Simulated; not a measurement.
# Electron–phonon coupling in ZrC

ZrC in the cubic space group Fm3̄m, a = 4.643 Å. Computed with LDA: phonons by linear response on 4 × 4 × 4 wavevectors.

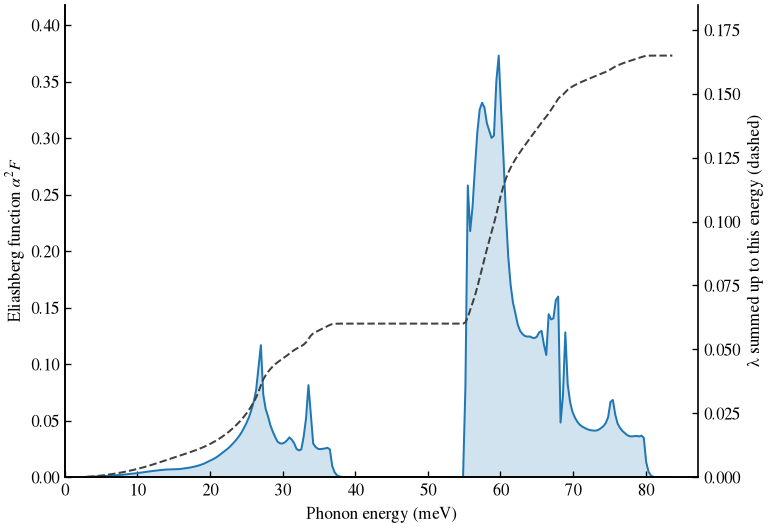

α²F counts the phonons at each energy, weighted by how strongly they scatter electrons at the Fermi level; λ is twice the integral of α²F(ω)/ω. The dashed line ends at λ = 0.16. Half of it comes from phonons under 57.5 meV. The logarithmic mean of the phonon energies, weighted by the coupling, is 43.2 meV.

Cost of the run (DFPT phonons and electron-phonon coupling, LDA, ZrC, 2 atoms, k-mesh 16×16×16, cutoff 1115.7 eV, q-mesh 4×4×4): 10 min of wall time on 4 threads of Arm Neoverse V2, shared host.
